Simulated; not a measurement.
## V_Ta in LiTaO3 (R3c), charge −2

How does the lattice of LiTaO3 (R3c) respond to V_Ta at charge −2, and which states lie at the filling edge? The model is a cell of 80 host atoms with 1 Ta taken out.

Method: plane-wave PAW DFT, PBEsol; relaxation and single points of a defect supercell at fixed charge in a uniform background.

### Step 1. The structure

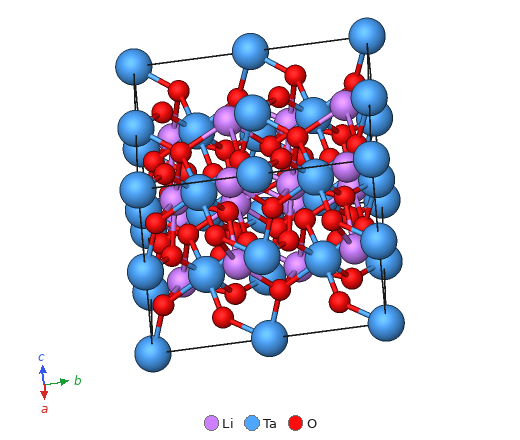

Start, viewed slightly off an axis; lithium purple, tantalum blue, oxygen red. Bonds to atoms that aren't drawn are left out. Some periodic images of atoms are drawn too.

The cell holds 79 atoms: 16 Li, 15 Ta and 48 O. Cell: a = 10.934 Å, b = 10.934 Å, c = 10.934 Å, α = 56.1°, β = 56.1°, γ = 56.1°. It derives from LiTaO3 (space group R3c). Nearest the centre at fractional (0.500, 0.500, 0.500): O55 at 1.92 Å, O67 at 1.92 Å, O36 at 1.92 Å, O29 at 2.06 Å, O48 at 2.06 Å, O14 at 2.06 Å, Li2 at 2.99 Å, Li30 at 3.05 Å. The cell carries charge −2.

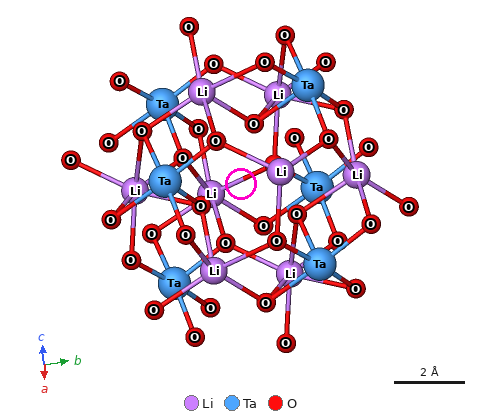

The atoms within 5 Å of the centre. A ring marks the centre wherever it is empty.

Coordinates:

```xyz
79
Lattice="5.1392 2.9671 9.1830 -5.1392 2.9671 9.1830 0.0000 -5.9342 9.1830" Properties=species:S:1:pos:R:3 pbc="T T T"
Li    0.0000    0.0000    3.8900
Li    0.0000    0.0000   10.7772
Ta    0.0000    0.0000    6.8761
O     0.6359    1.5305    7.8359
O    -0.9262    1.2690    5.5401
O     1.5621    0.1676    5.5401
O    -0.6359   -1.4367    5.5401
O    -1.6434   -0.2145    7.8359
O     1.0075   -1.3160    7.8359
Li    0.0000   -2.9671    8.4815
Li    0.0000   -2.9671   15.3687
Ta    0.0000   -2.9671   18.3549
Ta    0.0000   -2.9671   11.4676
O     0.6359   -1.4367   12.4274
O    -0.9262   -1.6981   10.1316
O     1.5621   -2.7995   10.1316
O    -0.6359   -4.4038   10.1316
O    -1.6434   -3.1816   12.4274
O     1.0075   -4.2831   12.4274
Li   -2.5696    1.4836    8.4815
Li   -2.5696    1.4836   15.3687
Ta   -2.5696    1.4836   18.3549
Ta   -2.5696    1.4836   11.4676
O    -1.9337    3.0140   12.4274
O    -3.4958    2.7526   10.1316
O    -1.0075    1.6512   10.1316
O    -3.2055    0.0469   10.1316
O    -4.2130    1.2690   12.4274
O    -1.5621    0.1676   12.4274
Li   -2.5696   -1.4836   13.0730
Li   -2.5696   -1.4836   19.9602
Ta   -2.5696   -1.4836   22.9464
Ta   -2.5696   -1.4836   16.0591
O    -1.9337    0.0469   17.0189
O    -3.4958   -0.2145   14.7231
O    -1.0075   -1.3160   14.7231
O    -3.2055   -2.9202   14.7231
O    -4.2130   -1.6981   17.0189
O    -1.5621   -2.7995   17.0189
Li    2.5696    1.4836    8.4815
Li    2.5696    1.4836   15.3687
Ta    2.5696    1.4836   18.3549
Ta    2.5696    1.4836   11.4676
O     3.2055    3.0140   12.4274
O     1.6434    2.7526   10.1316
O     4.1317    1.6512   10.1316
O     1.9337    0.0469   10.1316
O     0.9262    1.2690   12.4274
O     3.5771    0.1676   12.4274
Li    2.5696   -1.4836   13.0730
Li    2.5696   -1.4836   19.9602
Ta    2.5696   -1.4836   22.9464
Ta    2.5696   -1.4836   16.0591
O     3.2055    0.0469   17.0189
O     1.6434   -0.2145   14.7231
O     4.1317   -1.3160   14.7231
O     1.9337   -2.9202   14.7231
O     0.9262   -1.6981   17.0189
O     3.5771   -2.7995   17.0189
Li    0.0000    2.9671   13.0730
Li    0.0000    2.9671   19.9602
Ta    0.0000    2.9671   22.9464
Ta    0.0000    2.9671   16.0591
O     0.6359    4.4976   17.0189
O    -0.9262    4.2362   14.7231
O     1.5621    3.1347   14.7231
O    -0.6359    1.5305   14.7231
O    -1.6434    2.7526   17.0189
O     1.0075    1.6512   17.0189
Li    0.0000    0.0000   17.6645
Li    0.0000    0.0000   24.5517
Ta    0.0000    0.0000   27.5379
Ta    0.0000    0.0000   20.6506
O     0.6359    1.5305   21.6104
O    -0.9262    1.2690   19.3146
O     1.5621    0.1676   19.3146
O    -0.6359   -1.4367   19.3146
O    -1.6434   -0.2145   21.6104
O     1.0075   -1.3160   21.6104
```

Known beforehand: the electronic dielectric constant, (5.06, 5.06, 5.17), and the static one, (42.66, 42.66, 37.55), from a response run on this crystal (DFPT, PBEsol) at that run's own cell.

The cell's shortest repeat is 10.3 Å.

Spin is on, and the cell's moment is fixed at 3 μB.

### Step 2. Relaxation, PBEsol

Each atom starts 0.05 Å or so off its site in a random direction: a symmetric start keeps its symmetry, and would miss off-centre moves and Jahn–Teller distortions. Forces are taken at one point at (¼, ¼, ¼). The cell holds 2 electrons more than the neutral one, with a uniform background that keeps it neutral on the whole. The moment is locked at 3 μB to get this spin state; other moments, where tried, are runs of their own.

qm2_M3.relax/input.yaml reads:

```yaml
crystal:
  lattice:
    - [2.56960308, 1.48356101, 4.59149847]
    - [-2.56960308, 1.48356101, 4.59149847]
    - [0.0, -2.96712207, 4.59149845]
  atoms:
    - { symbol: Li, position: [0.28240328, 0.28240328, 0.28240328] }
    - { symbol: Li, position: [0.78240328, 0.78240328, 0.78240328] }
    - { symbol: Ta, position: [0.99919127, 0.99919127, 0.99919127] }
    - { symbol: Ta, position: [0.49919127, 0.49919127, 0.49919127] }
    - { symbol: O, position: [0.86454189, 0.61706691, 0.22499564] }
    - { symbol: O, position: [0.36454189, 0.72499564, 0.11706691] }
    - { symbol: O, position: [0.72499564, 0.11706691, 0.36454189] }
    - { symbol: O, position: [0.11706691, 0.36454189, 0.72499564] }
    - { symbol: O, position: [0.22499564, 0.86454189, 0.61706691] }
    - { symbol: O, position: [0.61706691, 0.22499564, 0.86454189] }
  supercell: [2, 2, 2]
  defects: [{ vacancy: 2 }]
total_charge: -2
basis:
  ecutwfc: 420
  xc_grid: 2
hamiltonian:
  xc: pbesol
kpoints:
  mp_grid: { grid: [1, 1, 1], shift: [0.25, 0.25, 0.25] }
magnetization:
  spin_polarized: true
  initial_magnetization: 3
  spin_locking: { lock_magnetization: hard }
scf:
  occupations: { method: fixed }
  max_iter: 80
output:
  forces: true
  charged_corrections:
    epsilon: [5.06, 5.06, 5.17]
    static_epsilon: [42.66, 42.66, 37.55]
relax:
  f_tol: 0.02
  max_steps: 80
  random_displacement: { amplitude: 0.05, seed: 4962 }
checkpoint:
  write: "../qm2_M3.relax.run"
  compress: false
  write_wavefunctions: true
  write_every: 100000
```

Launch:

```
$ dft run input.yaml --threads 4 --pin off --max-ram 14131MiB --backend cpu --events-out ev --progress --plain --runs-dir out
```

Numbers of over 12 decimals in the logs are rounded to 6 here.

The program printed:

```text
[... repeated set-up lines and file paths are left out, and long positions are rounded to six places ...]
Engine: dft, aarch64-unknown-linux-gnu
Pseudopotentials: kind: paw
Pseudopotential: Li, paw, valence charge 3, recommended cutoff 420 eV (normal), Li.paw
Pseudopotential: Ta, paw, valence charge 13, recommended cutoff 420 eV (normal), Ta.paw
Pseudopotential: O, paw, valence charge 6, recommended cutoff 420 eV (normal), O.paw
Functional definition: PBEsol
  exchange = pbesol_x
  correlation = pbesol_c
Crystal: 79 atoms, lattice volume = 840.170 Å³
Basis set: ecut = 420 eV, 16399 PW (Γ), exchange–correlation on 150×150×150 points (8 copies of the dense FFT grid, shifted against one another)
Bands: 347, of which v1, the nominal top of the filled ones, is band 267 counted from 1 (266 counted from 0)
Symmetry: 1 space group operations
k-points: 1
Non-local potential: Li, projectors of the file, l = 0: 3, l = 1: 2, l = 2: 1
Non-local potential: Ta, projectors of the file, l = 0: 3, l = 1: 2, l = 2: 2, l = 3: 1
Non-local potential: O, projectors of the file, l = 0: 2, l = 1: 2, l = 2: 1
PAW form: soft (Blöchl's): semilocal exchange-correlation on the pseudo side does not see the compensation charge
PAW frozen core: Ta, regenerated for the run's functional, and the local potential with it (the file was generated under x = pbe(κ = 0.804, μ = 0.219515), c = pbe(β = 0.066725))
PAW frozen core: O, regenerated for the run's functional, and the local potential with it (the file was generated under x = pbe(κ = 0.804, μ = 0.219515), c = pbe(β = 0.066725))
PAW one-centre angular grid: Li, 110 points (default); XC on 64 Gauss nodes
PAW one-centre angular grid: Ta, 590 points (default); XC on 64 Gauss nodes
PAW one-centre angular grid: O, 110 points (default); XC on 64 Gauss nodes
Initial density: superposition of atomic densities (chi_scale 0.1, normalization cell, long waves kept (reshape's long-wave potential 0.50 eV rms))
Starting moments: Σ|m| = 3 μB on 79 of 79 sites
Initial wavefunctions: pseudopotential atomic-orbital guess
Functional: x = pbesol(κ = 0.804, μ = 0.123457), c = pbesol(β = 0.046)
SCF iter   1: F=—  HF=-177331.879817 eV  |F-HF|=—  |Δ(HF+E_count)|=         —  Δρ=4.79e-2 (↑3.01e-2 ↓4.79e-2)  dr2=5.39e1  dr2_m=1.88e0  M=3.000 μB ∫|m|=3.120 μB  β_m=0.30  ethr=3.10e-3  ⟨swp⟩=4.0  Hψ=2158  notcnv=0  defer=152
preconditioner: auto → Resta (q_TF=auto, 2.529 Å⁻¹)  ε∞=5.0  [insulator: Δε(μ)=0.193 eV  Ē_g=12.575 eV  n_scr=222 (ndim 8)  ℏωp=25.0 eV  f_vac=0.000  ε∞_Penn≈5.0]
spin=Collinear: Resta preconditioning applied to the charge; magnetization (m = ρ↑ − ρ↓) channel mixes plain (no charge-response kernel on spin).
SCF iter   2: F=—  HF=-177327.533241 eV  |F-HF|=—  |Δ(HF+E_count)|=    4.35e0  Δρ=3.44e-2 (↑2.35e-2 ↓3.44e-2)  dr2=2.12e1  dr2_m=1.51e0  M=3.000 μB ∫|m|=3.145 μB  β_m=0.34  ethr=3.10e-3  ⟨swp⟩=2.5  Hψ=1027  notcnv=0  defer=152
SCF iter   3: F=—  HF=-177327.548833 eV  |F-HF|=—  |Δ(HF+E_count)|=   1.56e-2  Δρ=4.28e-2 (↑1.70e-2 ↓4.28e-2)  dr2=3.49e1  dr2_m=2.60e0  M=3.000 μB ∫|m|=3.259 μB  β_m=0.29  ethr=3.10e-3  ⟨swp⟩=3.0  Hψ=1015  notcnv=0  defer=155
SCF iter   4: F=—  HF=-177326.390593 eV  |F-HF|=—  |Δ(HF+E_count)|=    1.16e0  Δρ=3.53e-2 (↑1.12e-2 ↓3.53e-2)  dr2=2.28e1  dr2_m=2.02e0  M=3.000 μB ∫|m|=3.295 μB  β_m=0.29  ethr=3.10e-3  ⟨swp⟩=2.0  Hψ=845  notcnv=0  defer=152
SCF iter   5: F=—  HF=-177326.525634 eV  |F-HF|=—  |Δ(HF+E_count)|=   1.35e-1  Δρ=3.48e-2 (↑8.81e-3 ↓3.48e-2)  dr2=2.26e1  dr2_m=1.80e0  M=3.000 μB ∫|m|=3.329 μB  β_m=0.23  ethr=3.10e-3  ⟨swp⟩=2.0  Hψ=1016  notcnv=0  defer=152
SCF iter   6: F=—  HF=-177325.693249 eV  |F-HF|=—  |Δ(HF+E_count)|=   8.32e-1  Δρ=1.85e-2 (↑4.26e-3 ↓1.85e-2)  dr2=5.27e0  dr2_m=5.31e-1  M=3.000 μB ∫|m|=3.258 μB  β_m=0.23  ethr=3.10e-3  ⟨swp⟩=2.0  Hψ=567  notcnv=0  defer=151
SCF iter   7: F=—  HF=-177325.583765 eV  |F-HF|=—  |Δ(HF+E_count)|=   1.09e-1  Δρ=1.24e-2 (↑2.91e-3 ↓1.24e-2)  dr2=1.37e0  dr2_m=2.72e-1  M=3.000 μB ∫|m|=3.263 μB  β_m=0.32  ethr=9.89e-4  ⟨swp⟩=1.5  Hψ=719  notcnv=0  defer=151
SCF iter   8: F=—  HF=-177325.583490 eV  |F-HF|=—  |Δ(HF+E_count)|=   2.74e-4  Δρ=1.04e-2 (↑2.08e-3 ↓1.04e-2)  dr2=9.89e-1  dr2_m=1.97e-1  M=3.000 μB ∫|m|=3.272 μB  β_m=0.35  ethr=2.56e-4  ⟨swp⟩=2.0  Hψ=708  notcnv=0  defer=153
SCF iter   9: F=—  HF=-177325.620044 eV  |F-HF|=—  |Δ(HF+E_count)|=   3.66e-2  Δρ=8.15e-3 (↑1.50e-3 ↓8.15e-3)  dr2=5.86e-1  dr2_m=1.22e-1  M=3.000 μB ∫|m|=3.299 μB  β_m=0.36  ethr=1.86e-4  ⟨swp⟩=2.0  Hψ=711  notcnv=0  defer=153
SCF iter  10: F=—  HF=-177325.635300 eV  |F-HF|=—  |Δ(HF+E_count)|=   1.53e-2  Δρ=6.29e-3 (↑1.43e-3 ↓6.29e-3)  dr2=5.40e-1  dr2_m=6.60e-2  M=3.000 μB ∫|m|=3.307 μB  β_m=0.31  ethr=1.10e-4  ⟨swp⟩=2.0  Hψ=929  notcnv=0  defer=152
SCF iter  11: F=—  HF=-177325.622706 eV  |F-HF|=—  |Δ(HF+E_count)|=   1.26e-2  Δρ=3.44e-3 (↑6.41e-4 ↓3.44e-3)  dr2=1.68e-1  dr2_m=2.38e-2  M=3.000 μB ∫|m|=3.310 μB  β_m=0.34  ethr=1.01e-4  ⟨swp⟩=2.0  Hψ=779  notcnv=0  defer=151
SCF iter  12: F=—  HF=-177325.626293 eV  |F-HF|=—  |Δ(HF+E_count)|=   3.59e-3  Δρ=3.62e-3 (↑6.11e-4 ↓3.62e-3)  dr2=1.48e-1  dr2_m=2.29e-2  M=3.000 μB ∫|m|=3.321 μB  β_m=0.26  ethr=3.16e-5  ⟨swp⟩=2.0  Hψ=567  notcnv=0  defer=153
SCF iter  13: F=—  HF=-177325.621614 eV  |F-HF|=—  |Δ(HF+E_count)|=   4.68e-3  Δρ=1.60e-3 (↑3.87e-4 ↓1.60e-3)  dr2=3.20e-2  dr2_m=4.82e-3  M=3.000 μB ∫|m|=3.317 μB  β_m=0.27  ethr=2.77e-5  ⟨swp⟩=2.0  Hψ=707  notcnv=0  defer=152
SCF iter  14: F=—  HF=-177325.621530 eV  |F-HF|=—  |Δ(HF+E_count)|=   8.33e-5  Δρ=1.53e-3 (↑3.12e-4 ↓1.53e-3)  dr2=2.46e-2  dr2_m=4.59e-3  M=3.000 μB ∫|m|=3.321 μB  β_m=0.53  ethr=6.00e-6  ⟨swp⟩=2.0  Hψ=568  notcnv=0  defer=151
SCF iter  15: F=—  HF=-177325.622114 eV  |F-HF|=—  |Δ(HF+E_count)|=   5.84e-4  Δρ=1.01e-3 (↑1.62e-4 ↓1.01e-3)  dr2=9.07e-3  dr2_m=1.98e-3  M=3.000 μB ∫|m|=3.325 μB  β_m=0.57  ethr=4.62e-6  ⟨swp⟩=2.0  Hψ=705  notcnv=0  defer=151
SCF iter  16: F=—  HF=-177325.622486 eV  |F-HF|=—  |Δ(HF+E_count)|=   3.72e-4  Δρ=1.14e-3 (↑9.50e-5 ↓1.14e-3)  dr2=1.54e-2  dr2_m=2.48e-3  M=3.000 μB ∫|m|=3.328 μB  β_m=0.53  ethr=1.70e-6  ⟨swp⟩=2.0  Hψ=793  notcnv=0  defer=151
SCF iter  17: F=—  HF=-177325.622446 eV  |F-HF|=—  |Δ(HF+E_count)|=   3.96e-5  Δρ=6.24e-4 (↑1.11e-4 ↓6.24e-4)  dr2=5.72e-3  dr2_m=6.19e-4  M=3.000 μB ∫|m|=3.325 μB  β_m=0.40  ethr=1.70e-6  ⟨swp⟩=2.0  Hψ=709  notcnv=0  defer=152
SCF iter  18: F=—  HF=-177325.622260 eV  |F-HF|=—  |Δ(HF+E_count)|=   1.86e-4  Δρ=3.83e-4 (↑4.70e-5 ↓3.83e-4)  dr2=1.64e-3  dr2_m=2.70e-4  M=3.000 μB ∫|m|=3.326 μB  β_m=0.38  ethr=1.07e-6  ⟨swp⟩=2.0  Hψ=704  notcnv=0  defer=152
[...]
relax step   5: F+E_penalty+E_count = -177330.51270439 eV  Δ(F+E_penalty+E_count) = -2.049e-1 eV  max|allowed force component| = 7.171e-1 eV/Å  Δτ_max = 0.1737 Å  (7 SCF iters, dr2 threshold 1.00e-4 eV, accepted)
relax step   6: F+E_penalty+E_count = -177330.61937436 eV  Δ(F+E_penalty+E_count) = -1.067e-1 eV  max|allowed force component| = 2.007e-1 eV/Å  Δτ_max = 0.1098 Å  (6 SCF iters, dr2 threshold 1.00e-4 eV, accepted)
relax step   7: F+E_penalty+E_count = -177330.65117845 eV  Δ(F+E_penalty+E_count) = -3.180e-2 eV  max|allowed force component| = 1.167e-1 eV/Å  Δτ_max = 0.0447 Å  (8 SCF iters, dr2 threshold 3.16e-6 eV, accepted)
relax step   8: F+E_penalty+E_count = -177330.65864675 eV  Δ(F+E_penalty+E_count) = -7.468e-3 eV  max|allowed force component| = 6.195e-2 eV/Å  Δτ_max = 0.0212 Å  (8 SCF iters, dr2 threshold 1.07e-6 eV, accepted)
relax step   9: F+E_penalty+E_count = -177330.66130853 eV  Δ(F+E_penalty+E_count) = -2.662e-3 eV  max|allowed force component| = 2.896e-2 eV/Å  Δτ_max = 0.0168 Å  (6 SCF iters, dr2 threshold 1.08e-6 eV, accepted)
SCF iter   1: F=—  HF=-177330.661781 eV  |F-HF|=—  |Δ(HF+E_count)|=         —  Δρ=3.48e-4 (↑1.52e-4 ↓3.48e-4)  dr2=7.29e-4  dr2_m=2.77e-4  M=3.000 μB ∫|m|=3.338 μB  β_m=0.30  ethr=1.15e-6  ⟨swp⟩=4.0  Hψ=1233  notcnv=0  defer=157
SCF iter   2: F=—  HF=-177330.661830 eV  |F-HF|=—  |Δ(HF+E_count)|=   4.90e-5  Δρ=2.44e-4 (↑1.10e-4 ↓2.44e-4)  dr2=3.16e-4  dr2_m=1.46e-4  M=3.000 μB ∫|m|=3.338 μB  β_m=0.60  ethr=1.37e-7  ⟨swp⟩=1.0  Hψ=716  notcnv=0  defer=149
SCF iter   3: F=—  HF=-177330.661906 eV  |F-HF|=—  |Δ(HF+E_count)|=   7.58e-5  Δρ=7.10e-5 (↑4.03e-5 ↓7.10e-5)  dr2=8.29e-5  dr2_m=8.07e-6  M=3.000 μB ∫|m|=3.338 μB  β_m=0.56  ethr=5.92e-8  ⟨swp⟩=2.0  Hψ=933  notcnv=0  defer=149
SCF iter   4: F=—  HF=-177330.661979 eV  |F-HF|=—  |Δ(HF+E_count)|=   7.24e-5  Δρ=1.60e-5 (↑1.54e-5 ↓1.60e-5)  dr2=8.02e-6  dr2_m=1.31e-7  M=3.000 μB ∫|m|=3.338 μB  β_m=0.58  ethr=1.56e-8  ⟨swp⟩=2.0  Hψ=884  notcnv=0  defer=149
SCF iter   5: F=—  HF=-177330.661978 eV  |F-HF|=—  |Δ(HF+E_count)|=   4.60e-7  Δρ=1.13e-5 (↑6.46e-6 ↓1.13e-5)  dr2=2.48e-6  dr2_m=1.50e-7  M=3.000 μB ∫|m|=3.338 μB  β_m=0.63  ethr=1.50e-9  ⟨swp⟩=2.0  Hψ=883  notcnv=0  defer=149
SCF iter   6: F=—  HF=-177330.661978 eV  |F-HF|=—  |Δ(HF+E_count)|=   5.09e-8  Δρ=3.56e-6 (↑2.71e-6 ↓3.56e-6)  dr2=3.59e-7  dr2_m=1.26e-8  M=3.000 μB ∫|m|=3.338 μB  β_m=0.72  ethr=4.66e-10  ⟨swp⟩=2.0  Hψ=729  notcnv=0  defer=149
SCF iter   7: F=-177330.661978 eV  HF=-177330.661978 eV  |F-HF|=5.19e-8  |Δ(HF+E_count)|=   6.50e-8  Δρ=1.73e-6 (↑1.58e-6 ↓1.73e-6)  dr2=9.39e-8  dr2_m=1.01e-9  M=3.000 μB ∫|m|=3.338 μB  ethr=1.88e-11  ⟨swp⟩=4.0  Hψ=1844  notcnv=0
SCF 10 converged in 7 iterations: F = -177330.661978 eV  dr2 = 9.39e-8
relax step  10: F+E_penalty+E_count = -177330.66197821 eV  Δ(F+E_penalty+E_count) = -6.697e-4 eV  max|allowed force component| = 1.473e-2 eV/Å  Δτ_max = 0.0047 Å  (7 SCF iters, accepted)
NSCF: frozen V_eff on 1 k-points
the band table was solved once a step of the walk had ended and its energy, with any forces and stress, was formed, with the checks that follow a solve (3045 applications of the Hamiltonian). They found nothing against the state; [...]
SCF converged after 7 iterations
Stability checked in part: among states of this total moment the steps that led to this state did not find it unstable. No probe was made; neither looks for a lower state of another moment (fixed_total_moment; see scf.lower_state_search)
Magnetization: 3.0000 μB (268.0000 up, 265.0000 down)
Absolute magnetization: 3.3413 μB (∫|ρ↑−ρ↓|, with the PAW one-centre terms)
Spin contamination: 0.0145 ħ² per cell (⟨S²⟩ above its minimum at these occupations)
Per-site moments (μB) at R_I (Å): [(-1.9500319355714877e-5, 0.818464), (5.830282100718623e-5, 0.784073), (-0.000159825, 0.788963), [... 76 left out ...]
Free energy (F): -177330.661978 eV
Harris-Foulkes:  -177330.661978 eV  (|F-HF|=5.19e-8)
Internal energy: -177330.661978 eV  (E = F + TS)
E sigma→0 (E₀):  -177330.661978 eV
Fermi energy:    7.279350 (↑ 7.230062, ↓ 7.279350) eV
--- Per-component energies (eV) ---
  E_band       = -4721.023946
  E_kinetic    = 14244.348112
  E_local      = -32595.984557  (includes V_loc(G=0)·N_el)
  E_nonlocal   = 2058.938299
  E_hartree    = 11497.406300
  E_xc         = -6933.574263
  E_vxc        = -7779.548860  (∫ρ·V_xc dr)
  E_paw        = -131728.153307  (= ΣΔE_a)
  E_vpaw       = -3643.713683  (= ΣTr[D̂ρ^β])
  E_aug_tail   = 0.120547  (compensation charges beyond the density's cutoff)
  E_ewald      = -33878.661625
  E_core_change = 4.898517  (= ΣΔE_core)
  E_smearing   = -0.000000  (= −TS)
  E_closure    = 0.000000  (closes the sum)
  E_deformation_potential = -35.153475  (in the stress; not in F)
  Σ components = -177330.661978   (vs F -177330.661978, Δ=0.00e0)
--- Forces (eV/Å), atoms counted from 1 ---
  atom   1  Li    -0.00069036     0.00177823    -0.00284052
  atom   2  Li     0.00091884     0.00262792     0.00703522
  [... 11 atoms left out ...]
  atom  14  O     -0.00439386     0.00106082    -0.00327644
  [... 14 atoms left out ...]
  atom  29  O      0.00201725     0.00539309    -0.00431092
  atom  30  Li    -0.00480663    -0.00109730     0.00209043
  [... 5 atoms left out ...]
  atom  36  O     -0.00242460    -0.00079899     0.00420084
  [... 11 atoms left out ...]
  atom  48  O      0.00133216    -0.00547466    -0.00109943
  [... 1 atom left out ...]
  atom  50  Li     0.00337261     0.00060508     0.00002690
  [... 4 atoms left out ...]
  atom  55  O      0.00000230    -0.00184444     0.00506060
  [... 4 atoms left out ...]
  atom  60  Li     0.00009213     0.00232993     0.00047428
  [... 6 atoms left out ...]
  atom  67  O      0.00141752     0.00346056     0.00389518
  [... 12 atoms left out ...]
  max |Σ_I F_I| component: 1.21e-4 eV/Å
--- Charged-cell corrections in eV (Makov–Payne, q = -2.000 e, ε = [42.660, 42.660, 37.550]) ---
  F (periodic)     = -177330.661978  (uncorrected; the corrections below are reported, never added to it)
  E_corr1          = +0.214773  (monopole, q²α_M/2ε̄L, of the cell on which ε is isotropic)
  F Makov-Payne    = -177330.447205  (F + E_corr1; no measured alignment; for a localised charge, not one spread in a band: unchecked)
  no potential alignment in this run, which stands beside a crystal: run the host's input off dft write-host-input, and read the two finished runs by dft place-levels (neither reads a slab, a wire or a sheet, whose cell leaves a vacuum)
--- Band table (eV) ---
  k-point 0 ↑: bands = ["-59.8926", "-59.8189", "-59.8174", "-59.8160", [... 339 left out ...] "17.5597", "17.5817", "17.6663", "17.6940"]
  k-point 0 ↓: bands = ["-59.8927", "-59.8200", "-59.8185", "-59.8171", [... 339 left out ...] "17.5925", "17.5990", "17.6797", "17.7084"]
--- Relaxed structure (10 steps of the walk, 10 accepted, 0 SCFs on fresh bases) ---
  F+E_penalty+E_count = -177330.66197821 eV   max|allowed force component| = 1.473e-2 eV/Å
  atoms:
    - { symbol: Li, position: [0.140502, 0.139730, 0.140798] }
    - { symbol: Li, position: [0.418905, 0.418211, 0.419184] }
    [... 11 atoms left out ...]
    - { symbol: O, position: [0.432893, 0.288563, 0.623058] }
    [... 14 atoms left out ...]
    - { symbol: O, position: [0.289271, 0.622147, 0.433022] }
    - { symbol: Li, position: [0.164466, 0.625025, 0.636540] }
    [... 5 atoms left out ...]
    - { symbol: O, position: [0.315772, 0.558956, 0.721691] }
    [... 11 atoms left out ...]
    - { symbol: O, position: [0.622860, 0.432140, 0.289453] }
    [... 1 atom left out ...]
    - { symbol: Li, position: [0.636328, 0.163620, 0.626408] }
    [... 4 atoms left out ...]
    - { symbol: O, position: [0.721641, 0.315117, 0.559744] }
    [... 4 atoms left out ...]
    - { symbol: Li, position: [0.626167, 0.635571, 0.164472] }
    [... 6 atoms left out ...]
    - { symbol: O, position: [0.559503, 0.720849, 0.316024] }
    [... 12 atoms left out ...]
```

It took 4.9 min on 4 threads of Arm Neoverse V2, shared host; peak memory 3.4 GiB; 19 min of CPU time.

(Continued in part 2 of 2.)

[Logs are printed without paths, hosts, clocks, repeated set-up lines and the standing remarks that a program may print on its own settings, such as how far it seeks lower states.]

[Hosts, paths, dates, database ids (printed as entryN), source tags and the programs' standing remarks are cut or masked in the printed files.]

[A defect's name tells the site on which it was built; relaxed atoms can leave that site.]

[For some hosts the program warned that the k-mesh of the response run may be too coarse for force constants and the static dielectric constant; such warnings are not shown here.]
